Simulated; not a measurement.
# Run report: Cu$_{2}$O, single-point calculation

The run: single-point calculation of Cu$_{2}$O (P4₂/nnm, 6 atoms in the cell). Method and program: DFT, RPBE, plane waves, PAW, no spin polarisation.

The structure derives from an entry of the Crystallography Open Database. Figures and captions count atoms from 1; the log counts them from 0 in places.

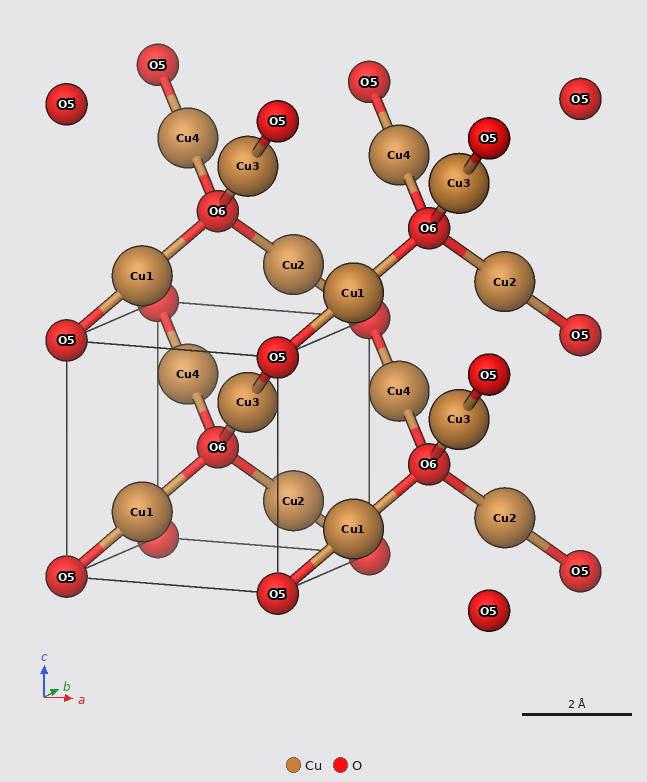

Fig. 1: The input geometry (ball-and-stick view of the cell of the calculation, set on other vectors, repeated 2 × 1 × 2, seen slightly off an axis; atoms are numbered from 1 in the order of the input). Near neighbours in the crystal (not all of them lie inside the picture): Cu has 2 O at 1.86 Å; O has 4 Cu at 1.86 Å.

## Input
```yaml
crystal:
  lattice:
    - [4.4271882762, 0.0, 0.0]
    - [0.0, 4.2393029322, 0.0]
    - [0.0, 0.0, 4.2393029322]
  atoms:
    - { symbol: Cu, position: [0.25, 0.25, 0.25] }
    - { symbol: Cu, position: [0.25, 0.75, 0.75] }
    - { symbol: Cu, position: [0.75, 0.75, 0.25] }
    - { symbol: Cu, position: [0.75, 0.25, 0.75] }
    - { symbol: O, position: [0.0, 0.0, 0.0] }
    - { symbol: O, position: [0.5, 0.5, 0.5] }
kpoints:
  mp_grid: { grid: [8, 8, 8] }
hamiltonian:
  xc: rpbe
scf:
  occupations: { method: gaussian, width: 0.02 }
output:
  forces: true
  eigenvalues: true
  stress: true
```

Command:
```bash
dft run input.yaml --threads 1 --pin off --max-ram 2560MiB --backend cpu --events-out ev --progress --plain --runs-dir out
```

## What the program printed
```
Engine: dft, x86_64-unknown-linux-gnu
Pseudopotentials: kind: paw
Pseudopotential: Cu, paw, valence charge 19, recommended cutoff 420 eV (normal), Cu.paw
Pseudopotential: O, paw, valence charge 6, recommended cutoff 420 eV (normal), O.paw
Functional definition: RPBE
  parameter kappa = 0.804
  parameter beta = 0.06672455060314922
  exchange = rpbe_x(kappa = kappa, mu = beta*pi^2/3)
  correlation = pbe_c(beta = beta)
Crystal: 6 atoms, lattice volume = 79.564 Å³
Basis set: ecut = 420 eV, 1575 PW (Γ), exchange–correlation on 60×60×60 points (8 copies of the dense FFT grid, shifted against one another)
Bands: 53, of which v1, the nominal top of the filled ones, is band 44 counted from 1 (43 counted from 0)
Symmetry: 16 space group operations
Space group: P42/nnm (ITA 134), of the structure as read, at distance tolerance 4.3e-5 Å
k-points: 75 of 512
Non-local potential: Cu, projectors of the file, l = 0: 3, l = 1: 2, l = 2: 3, l = 3: 1
Non-local potential: O, projectors of the file, l = 0: 2, l = 1: 2, l = 2: 1
PAW form: soft (Blöchl's): semilocal exchange-correlation on the pseudo side does not see the compensation charge
PAW frozen core: Cu, regenerated for the run's functional, and the local potential with it (the file was generated under x = pbe(κ = 0.804, μ = 0.2195149727645171), c = pbe(β = 0.06672455060314922))
PAW frozen core: O, regenerated for the run's functional, and the local potential with it (the file was generated under x = pbe(κ = 0.804, μ = 0.2195149727645171), c = pbe(β = 0.06672455060314922))
PAW one-centre angular grid: Cu, 590 points (default); XC on 64 Gauss nodes
PAW one-centre angular grid: O, 110 points (default); XC on 64 Gauss nodes
Initial density: superposition of atomic densities (neutral atoms: chi_scale 0, normalization atom), corrected by the library's trained network
Initial wavefunctions: pseudopotential atomic-orbital guess
Functional: x = rpbe, c = pbe(β = 0.06672455060314922)
SCF iter   1: F=—  HF=-27657.343635 eV  |F-HF|=—  |Δ(HF+E_count)|=         —  Δρ=8.68e-3  dr2=3.32e-2  ethr=1.77e-3  ⟨swp⟩=6.1  Hψ=13604  notcnv=0
preconditioner: auto → Resta (q_TF=auto, 2.775 Å⁻¹)  ε∞=10.9  [insulator: Δε(μ)=0.444 eV  Ē_g=9.900 eV  σ=0.020 eV  W_gap=1.00  n_scr=26 (ndim 8)  ℏωp=31.2 eV  f_vac=0.023  D(μ)=0.00/eV (n_scr^D=0)  ε∞_Penn≈10.9]
SCF iter   2: F=—  HF=-27657.343164 eV  |F-HF|=—  |Δ(HF+E_count)|=   4.72e-4  Δρ=5.75e-3  dr2=1.38e-2  ethr=3.77e-5  ⟨swp⟩=2.9  Hψ=8024  notcnv=0  defer=227
SCF iter   3: F=—  HF=-27657.338571 eV  |F-HF|=—  |Δ(HF+E_count)|=   4.59e-3  Δρ=1.57e-3  dr2=1.01e-3  ethr=1.57e-5  ⟨swp⟩=2.3  Hψ=6251  notcnv=0  defer=152
automatic band count: iteration 3 solves 52 bands in place of 53: the levels show a gap, and the empty bands left out lie too high to hold charge; the band table lists the bands solved (type scf.n_extra_bands for more)
SCF iter   4: F=—  HF=-27657.338694 eV  |F-HF|=—  |Δ(HF+E_count)|=   1.23e-4  Δρ=4.71e-4  dr2=1.19e-4  ethr=1.14e-6  ⟨swp⟩=1.7  Hψ=3891  notcnv=0  defer=152
SCF iter   5: F=—  HF=-27657.338726 eV  |F-HF|=—  |Δ(HF+E_count)|=   3.19e-5  Δρ=2.15e-4  dr2=1.99e-5  ethr=1.35e-7  ⟨swp⟩=2.1  Hψ=5183  notcnv=0  defer=152
SCF iter   6: F=—  HF=-27657.338586 eV  |F-HF|=—  |Δ(HF+E_count)|=   1.40e-4  Δρ=4.13e-5  dr2=9.29e-7  ethr=2.26e-8  ⟨swp⟩=2.0  Hψ=5843  notcnv=0  defer=152
SCF iter   7: F=—  HF=-27657.338587 eV  |F-HF|=—  |Δ(HF+E_count)|=   7.42e-7  Δρ=2.37e-5  dr2=3.71e-7  ethr=1.06e-9  ⟨swp⟩=2.2  Hψ=5524  notcnv=0  defer=152
SCF iter   8: F=-27657.338587 eV  HF=-27657.338587 eV  |F-HF|=1.33e-8  |Δ(HF+E_count)|=   2.56e-7  Δρ=3.81e-6  dr2=1.18e-8  ethr=1.14e-10  ⟨swp⟩=5.8  Hψ=16006  notcnv=0
SCF 1 converged in 8 iterations: F = -27657.338587 eV  dr2 = 1.18e-8
  greatest PAW one-centre occupation: 1.000 electrons in one spin orbital (limit 2), on the Cu atom at site 3 (counted from 0), in its partial waves of l = 0
SCF converged after 8 iterations
Free energy (F): -27657.338587 eV
Harris-Foulkes:  -27657.338587 eV  (|F-HF|=1.33e-8)
Internal energy: -27657.338587 eV  (E = F + TS)
E sigma→0 (E₀):  -27657.338587 eV
Fermi energy:    10.933028 eV
--- Per-component energies (eV) ---
  E_band       = -1851.520535
  E_kinetic    = 1543.281535
  E_local      = -19944.560526  (includes V_loc(G=0)·N_el)
  E_nonlocal   = 1676.362253
  E_hartree    = 8709.696395
  E_xc         = -498.854730
  E_vxc        = -639.739858  (∫ρ·V_xc dr)
  E_paw        = -7008.769732  (= ΣΔE_a)
  E_vpaw       = -1906.262627  (= ΣTr[D̂ρ^β])
  E_aug_tail   = 0.005883  (compensation charges beyond the density's cutoff)
  E_ewald      = -12134.288818
  E_core_change = -0.210847  (= ΣΔE_core)
  E_smearing   = -0.000000  (= −TS)
  E_closure    = 0.000000  (closes the sum)
  Σ components = -27657.338587   (vs F -27657.338587, Δ=0.00e0)
--- Forces (eV/Å), atoms counted from 1 ---
  atom   1  Cu     0.00000000     0.00000000     0.00000000
  atom   2  Cu     0.00000000     0.00000000     0.00000000
  atom   3  Cu     0.00000000    -0.00000000    -0.00000000
  atom   4  Cu     0.00000000     0.00000000     0.00000000
  atom   5  O      0.00000000     0.00000000    -0.00000000
  atom   6  O     -0.00000000    -0.00000000     0.00000000
  max |Σ_I F_I| component: 6.48e-28 eV/Å
--- Stress (GPa, compression-positive) ---
        3.404413      -0.000000      -0.000000
       -0.000000       4.135422       0.000000
       -0.000000       0.000000       4.135422
  P = ⅓ Tr σ = 3.8918 GPa (38.918 kbar)
--- Band table (eV; the first three rows and the last of 75) ---
  k-point 0: bands = ["-101.4321", "-101.4311", "-101.4308", "-101.4308", "-58.9024", "-58.8910", "-58.8896", "-58.8896", "-58.6849", "-58.6777", "-58.6774", "-58.6774", "-58.6760", "-58.6720", "-58.6679", "-58.6679", "-9.3861", "-8.7062", "3.5292", "3.7107", "3.7107", "5.9219", "5.9803", "6.0248", "6.0248", "7.7963", "7.7985", "7.8792", "7.9455", "7.9455", "8.6963", "8.7958", "8.8069", "8.8906", "8.8906", "8.9983", "8.9988", "8.9988", "9.1555", "9.1960", "9.1960", "10.6046", "10.7140", "10.7140", "11.1515", "11.8322", "12.2089", "18.0701", "18.6731", "18.6731", "19.5926", "20.0948"]
  k-point 1: bands = ["-101.4320", "-101.4310", "-101.4308", "-101.4308", "-58.9019", "-58.8909", "-58.8901", "-58.8896", "-58.6846", "-58.6776", "-58.6773", "-58.6773", "-58.6761", "-58.6718", "-58.6683", "-58.6681", "-9.3592", "-8.7310", "3.5883", "3.7423", "3.7654", "5.5789", "5.7774", "5.8791", "6.3454", "7.8236", "7.8928", "7.9494", "7.9937", "8.0532", "8.7058", "8.8020", "8.8295", "8.8569", "8.9027", "8.9636", "9.0215", "9.0350", "9.0979", "9.1409", "9.1809", "10.1825", "10.5722", "10.6729", "11.2872", "12.1468", "12.7053", "18.0035", "18.3145", "18.5786", "19.2045", "19.2355"]
  k-point 2: bands = ["-101.4319", "-101.4310", "-101.4310", "-101.4308", "-58.9005", "-58.8915", "-58.8908", "-58.8898", "-58.6838", "-58.6785", "-58.6772", "-58.6763", "-58.6762", "-58.6714", "-58.6694", "-58.6685", "-9.2834", "-8.8020", "3.7565", "3.8419", "3.9194", "5.1082", "5.4422", "5.5445", "6.6686", "7.9018", "7.9355", "8.0930", "8.2291", "8.2747", "8.7263", "8.7385", "8.7826", "8.7958", "8.8624", "8.8899", "8.9944", "9.0776", "9.1075", "9.1729", "9.2145", "9.4388", "10.4793", "10.5553", "11.6759", "12.8230", "13.3442", "17.7074", "17.8453", "18.0828", "18.2885", "18.6895"]
  k-point 74: bands = ["-101.4313", "-101.4311", "-101.4311", "-101.4311", "-58.9028", "-58.8909", "-58.8895", "-58.8895", "-58.6842", "-58.6799", "-58.6799", "-58.6764", "-58.6729", "-58.6729", "-58.6676", "-58.6674", "-9.2220", "-8.7756", "3.6826", "3.7613", "3.7613", "5.1378", "5.1557", "5.1557", "7.5511", "7.6150", "7.6150", "8.2245", "8.3299", "8.4654", "8.4654", "8.5346", "8.8081", "8.8254", "8.8254", "8.9930", "9.0218", "9.0218", "9.1126", "9.1478", "9.7233", "10.1259", "10.1259", "10.1623", "13.0036", "13.2611", "13.2611", "15.4301", "15.5015", "15.5015", "17.6732", "18.1037"]
```

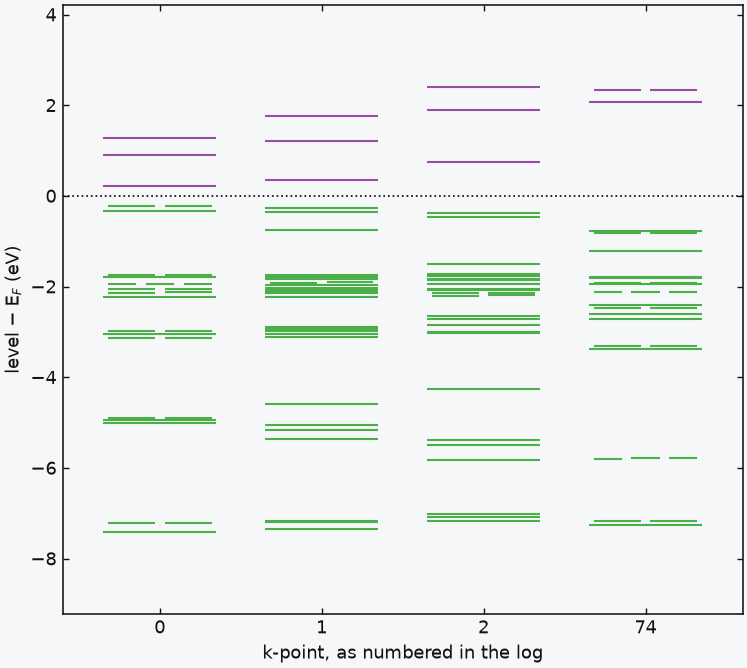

Fig. 2: Kohn–Sham levels near the Fermi level (dotted) at the few k-points that the log prints; levels within 0.02 eV of each other stand side by side. Among these points the highest filled and lowest empty levels are 0.44 eV apart, which is the gap on the mesh.

## Key numbers

```tsv
quantity	value
outcome	converged
space group (tolerance 0.01 Å)	P4₂/nnm (134)
electrons treated	88
free energy	−27657.3386 eV
Fermi energy	10.933 eV
gap on the k-point mesh	0.44 eV
pressure	3.89 GPa
largest force (length of the vector)	under 0.001 eV/Å
hardware	1 thread of AMD EPYC (Zen 3), 24 GiB of memory available, shared host
wall time	12 s
peak memory	0.53 GiB
```

## Notes

Settings chosen away from the usual ones: hamiltonian.xc set to rpbe (from pbe); basis.ecutwfc removed.
